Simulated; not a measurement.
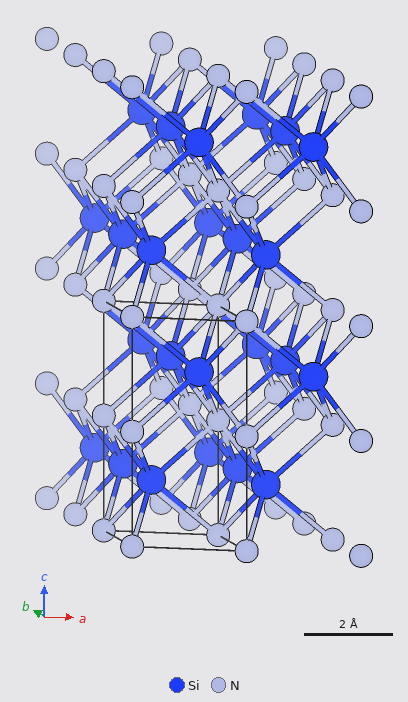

The starting structure (ball-and-stick view of the cell of the calculation, repeated 2 × 3 × 2, seen slightly off an axis). An atom can appear more than once, as a periodic image. Near neighbours in the periodic cell (some may lie outside the picture): Si has 6 N at 2.05 Å; N has 6 Si at 2.05 Å.

## Run report: SiN, geometry relaxation

SiN (P6₃/mmc, 4 atoms in the cell), computed with DFT PBEsol, scalar-relativistic, plane waves, PAW, no spin polarisation.

The structure was made by swapping elements on the sites of another compound; it need not be a known phase. It belongs to a series of runs on one base structure; here: Hf -> Si on all its sites, cell and atoms relaxed.

Output:
```
Engine: dft, aarch64-unknown-linux-gnu
Pseudopotentials: kind: paw
Pseudopotential: Si, paw, valence charge 4, recommended cutoff 420 eV (normal), Si.paw
Pseudopotential: N, paw, valence charge 5, recommended cutoff 420 eV (normal), N.paw
Functional definition: PBEsol
  exchange = pbesol_x
  correlation = pbesol_c
Crystal: 4 atoms, lattice volume = 33.734 Å³
Basis set: ecut = 420 eV, 659 PW (Γ), exchange–correlation on 40×40×72 points (8 copies of the dense FFT grid, shifted against one another)
Bands: 13, of which v1, the nominal top of the filled ones, is band 9 counted from 1 (8 counted from 0)
Symmetry: 24 space group operations
Space group: P63/mmc (ITA 194), of the structure as read, at distance tolerance 3.2e-5 Å
k-points: 185 of 2592
Non-local potential: Si, projectors of the file, l = 0: 2, l = 1: 2, l = 2: 2
Non-local potential: N, projectors of the file, l = 0: 2, l = 1: 2, l = 2: 1
PAW form: soft (Blöchl's): semilocal exchange-correlation on the pseudo side does not see the compensation charge
PAW frozen core: Si, regenerated for the run's functional, and the local potential with it (the file was generated under x = pbe(κ = 0.804, μ = 0.2195149727645171), c = pbe(β = 0.06672455060314922))
PAW frozen core: N, regenerated for the run's functional, and the local potential with it (the file was generated under x = pbe(κ = 0.804, μ = 0.2195149727645171), c = pbe(β = 0.06672455060314922))
PAW one-centre angular grid: Si, 110 points (default); XC on 64 Gauss nodes
PAW one-centre angular grid: N, 110 points (default); XC on 64 Gauss nodes
Initial density: superposition of atomic densities (neutral atoms: chi_scale 0, normalization atom), corrected by the library's trained network
Initial wavefunctions: pseudopotential atomic-orbital guess
Functional: x = pbesol(κ = 0.804, μ = 0.12345679012345678), c = pbesol(β = 0.046)
SCF iter   1: F=—  HF=-1999.126929 eV  |F-HF|=—  |Δ(HF+E_count)|=         —  Δρ=1.60e-2  dr2=7.22e-2  ethr=1.77e-3  ⟨swp⟩=5.1  Hψ=14756  notcnv=0
preconditioner: auto → none  [metal: Δε(μ)=0.042 eV  Ē_g=12.714 eV  σ=0.100 eV  W_gap=0.23  n_scr=4 (ndim 8)  ℏωp=27.1 eV  f_vac=0.000  D(μ)=0.88/eV (n_scr^D=2)  sad-step TF]
SCF iter   2: F=—  HF=-1999.112368 eV  |F-HF|=—  |Δ(HF+E_count)|=   1.46e-2  Δρ=7.61e-3  dr2=1.73e-2  ethr=4.01e-4  ⟨swp⟩=1.1  Hψ=3896  notcnv=0
SCF iter   3: F=—  HF=-1999.108029 eV  |F-HF|=—  |Δ(HF+E_count)|=   4.34e-3  Δρ=4.94e-4  dr2=2.73e-5  ethr=9.59e-5  ⟨swp⟩=2.3  Hψ=3805  notcnv=0
SCF iter   4: F=—  HF=-1999.108062 eV  |F-HF|=—  |Δ(HF+E_count)|=   3.28e-5  Δρ=4.80e-5  dr2=4.13e-7  ethr=1.52e-7  ⟨swp⟩=2.3  Hψ=4058  notcnv=0  defer=1
iter 5 did not close the SCF: its close was put off for the readings that it lacked (scf_convergence_deferred on its scf_iter line)
SCF iter   5: F=-1999.108062 eV  HF=-1999.108062 eV  |F-HF|=1.19e-9  |Δ(HF+E_count)|=   8.80e-8  Δρ=4.59e-6  dr2=4.73e-9  ethr=2.29e-9  ⟨swp⟩=2.1  Hψ=3908  notcnv=0  defer=2
SCF iter   6: F=-1999.108062 eV  HF=-1999.108062 eV  |F-HF|=2.27e-12  |Δ(HF+E_count)|=  3.04e-10  Δρ=5.64e-7  dr2=5.50e-11  ethr=2.63e-11  ⟨swp⟩=2.2  Hψ=8073  notcnv=0
SCF 1 converged in 6 iterations: F = -1999.108062 eV  dr2 = 5.50e-11
  greatest PAW one-centre occupation: 0.794 electrons in one spin orbital (limit 2), on the N atom at site 3 (counted from 0), in its partial waves of l = 0
relax step   1: F+E_penalty+E_count = -1999.10806160 eV  Δ(F+E_penalty+E_count) = +0.000e0 eV  max|allowed force component| = 3.701e-16 eV/Å  Δτ_max = 0.0000 Å  P = +0.744 GPa  Ω = 33.734 Å³  (6 SCF iters, dr2 threshold 1.00e-7 eV, accepted)
Crystal: 4 atoms, lattice volume = 33.806 Å³
Initial density: handed on by an earlier stage of this run
Initial wavefunctions: those handed on with the density
iter 1 solved again at ethr=4.64e-7 eV; its pass at ethr=3.10e-3 eV (dr2=8.35e-5 eV) is discarded
SCF iter   1: F=—  HF=-1999.107973 eV  |F-HF|=—  |Δ(HF+E_count)|=         —  Δρ=9.03e-4  dr2=1.02e-4  ethr=4.64e-7  ⟨swp⟩=2.1  Hψ=15233  notcnv=0
preconditioner: auto → none  [metal: Δε(μ)=0.009 eV  Ē_g=12.750 eV  σ=0.100 eV  W_gap=0.05  n_scr=4 (ndim 8)  ℏωp=27.1 eV  f_vac=0.000  D(μ)=1.01/eV (n_scr^D=2)]
SCF iter   2: F=—  HF=-1999.107967 eV  |F-HF|=—  |Δ(HF+E_count)|=   6.44e-6  Δρ=3.93e-4  dr2=1.52e-5  ethr=4.64e-7  ⟨swp⟩=2.0  Hψ=4033  notcnv=0
iter 3 did not close the SCF: its close was put off for the readings that it lacked (scf_convergence_deferred on its scf_iter line)
SCF iter   3: F=-1999.107963 eV  HF=-1999.107963 eV  |F-HF|=4.02e-8  |Δ(HF+E_count)|=   3.95e-6  Δρ=3.97e-5  dr2=1.39e-7  ethr=8.44e-8  ⟨swp⟩=2.0  Hψ=4065  notcnv=0
iter 4 did not close the SCF: its close was put off for the readings that it lacked (scf_convergence_deferred on its scf_iter line)
SCF iter   4: F=-1999.107963 eV  HF=-1999.107963 eV  |F-HF|=1.71e-9  |Δ(HF+E_count)|=   2.04e-9  Δρ=8.84e-6  dr2=4.98e-9  ethr=7.72e-10  ⟨swp⟩=2.6  Hψ=4001  notcnv=0
iter 5 did not close the SCF: its close was put off for the readings that it lacked (scf_convergence_deferred on its scf_iter line)
SCF iter   5: F=-1999.107963 eV  HF=-1999.107963 eV  |F-HF|=2.32e-11  |Δ(HF+E_count)|=   2.08e-9  Δρ=7.19e-7  dr2=3.57e-11  ethr=2.77e-11  ⟨swp⟩=2.1  Hψ=3738  notcnv=0
SCF iter   6: F=-1999.107963 eV  HF=-1999.107963 eV  |F-HF|=0.00e0  |Δ(HF+E_count)|=  3.00e-11  Δρ=4.56e-8  dr2=2.31e-13  ethr=1.00e-12  ⟨swp⟩=1.0  Hψ=5550  notcnv=0
SCF 2 converged in 6 iterations: F = -1999.107963 eV  dr2 = 2.31e-13
relax step   2: F+E_penalty+E_count = -1999.10796297 eV  Δ(F+E_penalty+E_count) = +9.863e-5 eV  max|allowed force component| = 2.868e-16 eV/Å  Δτ_max = 0.0000 Å  P = +0.721 GPa  Ω = 33.806 Å³  energy of the carried Pulay correction = -2.856e-4 eV  (6 SCF iters, dr2 threshold 4.00e-7 eV, accepted)
Crystal: 4 atoms, lattice volume = 33.900 Å³
iter 1 solved again at ethr=6.01e-7 eV; its pass at ethr=3.10e-3 eV (dr2=1.08e-4 eV) is discarded
SCF iter   1: F=—  HF=-1999.108278 eV  |F-HF|=—  |Δ(HF+E_count)|=         —  Δρ=6.68e-4  dr2=1.12e-4  ethr=6.01e-7  ⟨swp⟩=2.5  Hψ=14866  notcnv=0
preconditioner: auto → none  [metal: Δε(μ)=0.014 eV  Ē_g=12.718 eV  σ=0.100 eV  W_gap=0.08  n_scr=4 (ndim 8)  ℏωp=27.1 eV  f_vac=0.000  D(μ)=0.97/eV (n_scr^D=2)]
SCF iter   2: F=—  HF=-1999.108267 eV  |F-HF|=—  |Δ(HF+E_count)|=   1.10e-5  Δρ=2.10e-4  dr2=6.03e-6  ethr=6.01e-7  ⟨swp⟩=2.7  Hψ=4148  notcnv=0
iter 3 did not close the SCF: its close was put off for the readings that it lacked (scf_convergence_deferred on its scf_iter line)
SCF iter   3: F=-1999.108266 eV  HF=-1999.108266 eV  |F-HF|=1.25e-8  |Δ(HF+E_count)|=   1.41e-6  Δρ=5.56e-5  dr2=2.67e-7  ethr=3.35e-8  ⟨swp⟩=2.2  Hψ=4104  notcnv=0
iter 4 did not close the SCF: its close was put off for the readings that it lacked (scf_convergence_deferred on its scf_iter line)
SCF iter   4: F=-1999.108266 eV  HF=-1999.108266 eV  |F-HF|=1.22e-9  |Δ(HF+E_count)|=   2.69e-8  Δρ=5.73e-6  dr2=3.08e-9  ethr=1.48e-9  ⟨swp⟩=2.0  Hψ=3888  notcnv=0
iter 5 did not close the SCF: its close was put off for the readings that it lacked (scf_convergence_deferred on its scf_iter line)
SCF iter   5: F=-1999.108266 eV  HF=-1999.108266 eV  |F-HF|=4.77e-12  |Δ(HF+E_count)|=   1.49e-9  Δρ=3.02e-7  dr2=1.09e-11  ethr=1.71e-11  ⟨swp⟩=1.8  Hψ=3409  notcnv=0
SCF iter   6: F=-1999.108266 eV  HF=-1999.108266 eV  |F-HF|=6.82e-13  |Δ(HF+E_count)|=  5.23e-12  Δρ=2.24e-8  dr2=4.70e-14  ethr=1.00e-12  ⟨swp⟩=1.0  Hψ=5550  notcnv=0
SCF 3 converged in 6 iterations: F = -1999.108266 eV  dr2 = 4.70e-14
  greatest PAW one-centre occupation: 0.794 electrons in one spin orbital (limit 2), on the N atom at site 2 (counted from 0), in its partial waves of l = 0
relax step   3: F+E_penalty+E_count = -1999.10826559 eV  Δ(F+E_penalty+E_count) = -3.026e-4 eV  max|allowed force component| = 1.610e-15 eV/Å  Δτ_max = 0.0000 Å  P = -0.036 GPa  Ω = 33.900 Å³  energy of the carried Pulay correction = -6.015e-4 eV  (6 SCF iters, dr2 threshold 4.00e-7 eV, accepted)
Initial wavefunctions: pseudopotential atomic-orbital guess (no wavefunctions were taken with the density)
iter 1 solved again at ethr=8.37e-9 eV; its pass at ethr=3.10e-3 eV (dr2=1.51e-6 eV) is discarded
SCF iter   1: F=—  HF=-1999.108866 eV  |F-HF|=—  |Δ(HF+E_count)|=         —  Δρ=3.33e-5  dr2=5.11e-8  ethr=8.37e-9  ⟨swp⟩=3.2  Hψ=22144  notcnv=0
preconditioner: auto → none  [metal: Δε(μ)=0.014 eV  Ē_g=12.719 eV  σ=0.100 eV  W_gap=0.08  n_scr=4 (ndim 8)  ℏωp=27.1 eV  f_vac=0.000  D(μ)=0.97/eV (n_scr^D=2)]
SCF iter   2: F=—  HF=-1999.108888 eV  |F-HF|=—  |Δ(HF+E_count)|=   2.21e-5  Δρ=1.56e-5  dr2=8.50e-9  ethr=2.84e-10  ⟨swp⟩=2.0  Hψ=3962  notcnv=0
SCF iter   3: F=—  HF=-1999.108888 eV  |F-HF|=—  |Δ(HF+E_count)|=   2.09e-8  Δρ=2.45e-6  dr2=2.59e-10  ethr=4.72e-11  ⟨swp⟩=2.0  Hψ=3991  notcnv=0
iter 4 did not close the SCF: its close was put off for the readings that it lacked (scf_convergence_deferred on its scf_iter line)
SCF iter   4: F=-1999.108888 eV  HF=-1999.108888 eV  |F-HF|=1.59e-12  |Δ(HF+E_count)|=  5.61e-10  Δρ=2.09e-7  dr2=3.88e-12  ethr=1.44e-12  ⟨swp⟩=2.1  Hψ=3855  notcnv=0
iter 5 did not close the SCF: its close was put off for the readings that it lacked (scf_convergence_deferred on its scf_iter line)
SCF iter   5: F=-1999.108888 eV  HF=-1999.108888 eV  |F-HF|=0.00e0  |Δ(HF+E_count)|=  2.50e-12  Δρ=1.20e-8  dr2=2.93e-14  ethr=1.00e-12  ⟨swp⟩=1.0  Hψ=2405  notcnv=0
iter 6 did not close the SCF: its close was put off for the readings that it lacked (scf_convergence_deferred on its scf_iter line)
SCF iter   6: F=-1999.108888 eV  HF=-1999.108888 eV  |F-HF|=0.00e0  |Δ(HF+E_count)|=    0.00e0  Δρ=2.31e-9  dr2=5.51e-16  ethr=1.00e-12  ⟨swp⟩=1.0  Hψ=2405  notcnv=0
iter 7 did not close the SCF: its close was put off for the readings that it lacked (scf_convergence_deferred on its scf_iter line)
SCF iter   7: F=-1999.108888 eV  HF=-1999.108888 eV  |F-HF|=6.82e-13  |Δ(HF+E_count)|=  2.27e-13  Δρ=5.38e-10  dr2=3.97e-17  ethr=1.00e-12  ⟨swp⟩=1.0  Hψ=2405  notcnv=0
SCF iter   8: F=-1999.108888 eV  HF=-1999.108888 eV  |F-HF|=0.00e0  |Δ(HF+E_count)|=  2.27e-13  Δρ=7.05e-11  dr2=1.37e-18  ethr=1.00e-12  ⟨swp⟩=1.0  Hψ=5550  notcnv=0
SCF 4 converged in 8 iterations: F = -1999.108888 eV  dr2 = 1.37e-18
relax step   4: F+E_penalty+E_count = -1999.10888836 eV  Δ(F+E_penalty+E_count) = -6.228e-4 eV  max|allowed force component| = 1.721e-15 eV/Å  Δτ_max = 0.0000 Å  P = -0.009 GPa  Ω = 33.900 Å³  stress off target by 1.54e-2 GPa  SCF on the basis re-selected at this cell (its energy is not comparable with the rows above)  (8 SCF iters)
```

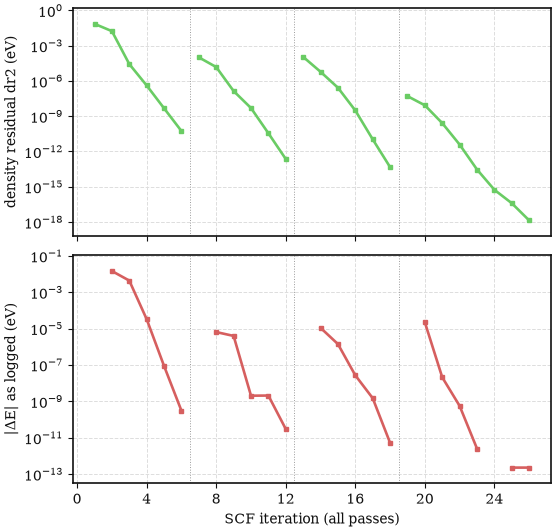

Convergence of the self-consistent field: density residual dr2 and size of the energy change against the SCF iteration. The dotted lines part the SCF passes of the relaxation: geometry steps, rejected trials and re-solves on a re-selected basis. The passes take 6, 6, 6 and 8 iterations.

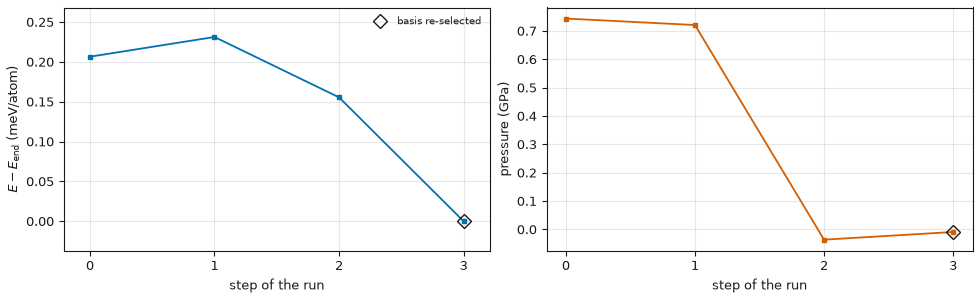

Progress of the relaxation, step by step (the first geometry is step 0 here and step 1 in the log). Over 2 geometry steps the energy falls by 0.1 meV per atom. All forces vanish by symmetry, so only the cell relaxes. The pressure goes from 0.74 to −0.01 GPa. No atom moves by more than 0.005 Å relative to the cell. A last SCF at the same geometry on a re-selected plane-wave basis shifts the energy by −0.2 meV per atom.

```
basis re-selected at this cell: Δ(F+E_penalty+E_count) = -6.228e-4 eV, ΔP = +0.027 GPa vs the last step (what re-selecting the basis moved, of the pressure what is left beyond the Pulay correction that the steps carried, after the strain that the cell walked since its last selection, with what the two solves' SCF thresholds leave and, on support functions, any second-order correction that the steps lacked; it is no measure of the basis error at this ecutwfc). This SCF's stress stands 1.54e-2 GPa from its target on what of the cell is left free (relax.cell.stress_tol is 1.00e-1 GPa) and its largest allowed force component is 1.72e-15 eV/Å (relax.f_tol is 1.00e-2 eV/Å): within both
SCF converged after 8 iterations
Free energy (F): -1999.108888 eV
Harris-Foulkes:  -1999.108888 eV  (|F-HF|=0.00e0)
Internal energy: -1999.104043 eV  (E = F + TS)
E sigma→0 (E₀):  -1999.106466 eV
Entropy (-TS):   -0.004845 eV (-1.211 meV/atom)
Fermi energy:    15.071256 eV
--- Per-component energies (eV) ---
  E_band       = 102.964854
  E_kinetic    = 354.004379
  E_local      = -304.750670  (includes V_loc(G=0)·N_el)
  E_nonlocal   = 139.596126
  E_hartree    = 104.463672
  E_xc         = -233.915634
  E_vxc        = -253.121784  (∫ρ·V_xc dr)
  E_paw        = -1241.173394  (= ΣΔE_a)
  E_vpaw       = -41.690737  (= ΣTr[D̂ρ^β])
  E_aug_tail   = 0.000195  (compensation charges beyond the density's cutoff)
  E_ewald      = -817.448035
  E_core_change = 0.119319  (= ΣΔE_core)
  E_smearing   = -0.004845  (= −TS)
  E_closure    = 0.000000  (closes the sum)
  Σ components = -1999.108888   (vs F -1999.108888, Δ=0.00e0)
--- Forces (eV/Å), atoms counted from 1 ---
  atom   1  Si    -0.00000000    -0.00000000     0.00000000
  atom   2  Si     0.00000000     0.00000000    -0.00000000
  atom   3  N      0.00000000    -0.00000000    -0.00000000
  atom   4  N     -0.00000000     0.00000000     0.00000000
  max |Σ_I F_I| component: 3.70e-16 eV/Å
--- Stress (GPa, compression-positive) ---
       -0.005757      -0.000000       0.000000
       -0.000000      -0.005757       0.000000
        0.000000       0.000000      -0.015366
  P = ⅓ Tr σ = -0.0090 GPa (-0.090 kbar)
--- Band table (eV; the first three rows and the last of 185) ---
  k-point 0: bands = ["-6.5634", "-3.6106", "0.4999", "9.6270", "11.3903", "11.3903", "12.5579", "12.5579", "12.8290", "19.3631", "19.9700", "20.7559", "21.5280"]
  k-point 1: bands = ["-6.4958", "-3.8451", "0.8627", "8.8996", "11.4278", "11.4278", "12.5044", "12.5044", "13.4449", "18.8221", "20.5007", "20.9294", "21.6047"]
  k-point 2: bands = ["-6.2945", "-4.3756", "1.7761", "7.4787", "11.5376", "11.5376", "12.3571", "12.3571", "14.5360", "18.0659", "21.1988", "21.3864", "21.8305"]
  k-point 184: bands = ["-1.6569", "-1.6569", "5.0131", "5.0131", "5.2257", "5.2257", "8.0961", "8.0961", "14.6968", "14.6968", "16.1585", "16.1585", "23.2126"]
--- Relaxed structure (3 steps of the walk, 3 accepted, 1 SCFs on fresh bases) ---
  F+E_penalty+E_count = -1999.10888836 eV   max|allowed force component| = 1.721e-15 eV/Å   (the final SCF, on the basis selected at the relaxed cell)
  cell:  # Å, volume = 33.9001 Å³
    - [2.72254857824624, 3.0211323778470438e-33, -1.134924647169684e-19]
    - [-1.36127428912312, 2.3577962317984498, 5.67462323584841e-20]
    - [-2.208253380052349e-19, -2.099392300626609e-34, 5.281038096034243]
  atoms:
    - { symbol: Si, position: [0.6666666666666666, 0.33333333333333326, 0.75] }
    - { symbol: Si, position: [0.33333333333333326, 0.6666666666666666, 0.25] }
    - { symbol: N, position: [-7.110642939221977e-35, 5.801372044563247e-35, 6.645208461049687e-37] }
    - { symbol: N, position: [-3.611118645726067e-35, 4.436343328195424e-35, 0.5] }
```

Trajectory as extended XYZ (Å, eV, eV/Å), 4 frames, from step=1 to step=4:
```
4
Lattice="2.7153 0.0000 0.0000 -1.3576 2.3515 0.0000 0.0000 0.0000 5.2832" Properties=species:S:1:pos:R:3:forces:R:3 step=1 energy=-1999.10806 pressure_GPa=0.74
Si    1.3576    0.7838    3.9624    0.0000   0.0000   0.0000
Si    0.0000    1.5677    1.3208    0.0000   0.0000   0.0000
N     0.0000    0.0000    0.0000    0.0000   0.0000   0.0000
N     0.0000    0.0000    2.6416    0.0000   0.0000   0.0000
4
Lattice="2.7223 0.0000 0.0000 -1.3611 2.3576 0.0000 0.0000 0.0000 5.2674" Properties=species:S:1:pos:R:3:forces:R:3 step=2 energy=-1999.10796 pressure_GPa=0.72
Si    1.3611    0.7859    3.9506    0.0000   0.0000   0.0000
Si    0.0000    1.5717    1.3169    0.0000   0.0000   0.0000
N     0.0000    0.0000    0.0000    0.0000   0.0000   0.0000
N     0.0000    0.0000    2.6337    0.0000   0.0000   0.0000
4
Lattice="2.7225 0.0000 0.0000 -1.3613 2.3578 0.0000 0.0000 0.0000 5.2810" Properties=species:S:1:pos:R:3:forces:R:3 step=3 energy=-1999.10827 pressure_GPa=-0.04
Si    1.3613    0.7859    3.9608    0.0000   0.0000   0.0000
Si    0.0000    1.5719    1.3203    0.0000   0.0000   0.0000
N     0.0000    0.0000    0.0000    0.0000   0.0000   0.0000
N     0.0000    0.0000    2.6405    0.0000   0.0000   0.0000
4
Lattice="2.7225 0.0000 0.0000 -1.3613 2.3578 0.0000 0.0000 0.0000 5.2810" Properties=species:S:1:pos:R:3:forces:R:3 step=4 energy=-1999.10889 pressure_GPa=-0.01
Si    1.3613    0.7859    3.9608    0.0000   0.0000   0.0000
Si    0.0000    1.5719    1.3203    0.0000   0.0000   0.0000
N     0.0000    0.0000    0.0000    0.0000   0.0000   0.0000
N     0.0000    0.0000    2.6405    0.0000   0.0000   0.0000
```

This output came from the following input.

Input file:
```yaml
crystal:
  lattice:
    - [2.7152937236, 0.0, 0.0]
    - [-1.3576468618, 2.3515133434, 0.0]
    - [0.0, 0.0, 5.2832199547]
  atoms:
    - { symbol: Si, position: [0.6666666667, 0.3333333333, 0.75] }
    - { symbol: Si, position: [0.3333333333, 0.6666666667, 0.25] }
    - { symbol: "N", position: [0.0, 0.0, 0.0] }
    - { symbol: "N", position: [0.0, 0.0, 0.5] }
basis:
  ecutwfc: 420
kpoints:
  mp_grid: { grid: [18, 18, 8] }
hamiltonian:
  xc: pbesol
scf:
  occupations: { method: gaussian, width: 0.1 }
output:
  forces: true
  stress: true
  eigenvalues: true
relax:
  adjacent_minimum: "off"
  f_tol: 0.01
  max_steps: 60
  cell: { stress_tol: 0.1 }
```

Launch command:
```bash
dft run input.yaml --threads 1 --pin off --max-ram 2560MiB --backend cpu --events-out ev --progress --plain --runs-dir out
```

Results in brief:

```tsv
quantity	value
outcome	converged
space group (tolerance 0.01 Å)	P6₃/mmc (194)
electrons treated	18
free energy	−1999.1089 eV
Fermi energy	15.071 eV
gap on the k-point mesh	none (metallic)
pressure	−0.01 GPa
final volume	33.90 Å³
largest force (length of the vector) at the end	under 0.001 eV/Å
final cell	a = 2.723 Å, b = 2.723 Å, c = 5.281 Å, α = 90.00°, β = 90.00°, γ = 120.00°
hardware	1 thread of Arm Neoverse V2, 24 GiB of memory available, shared host
wall time	16 s
peak memory	0.36 GiB
```
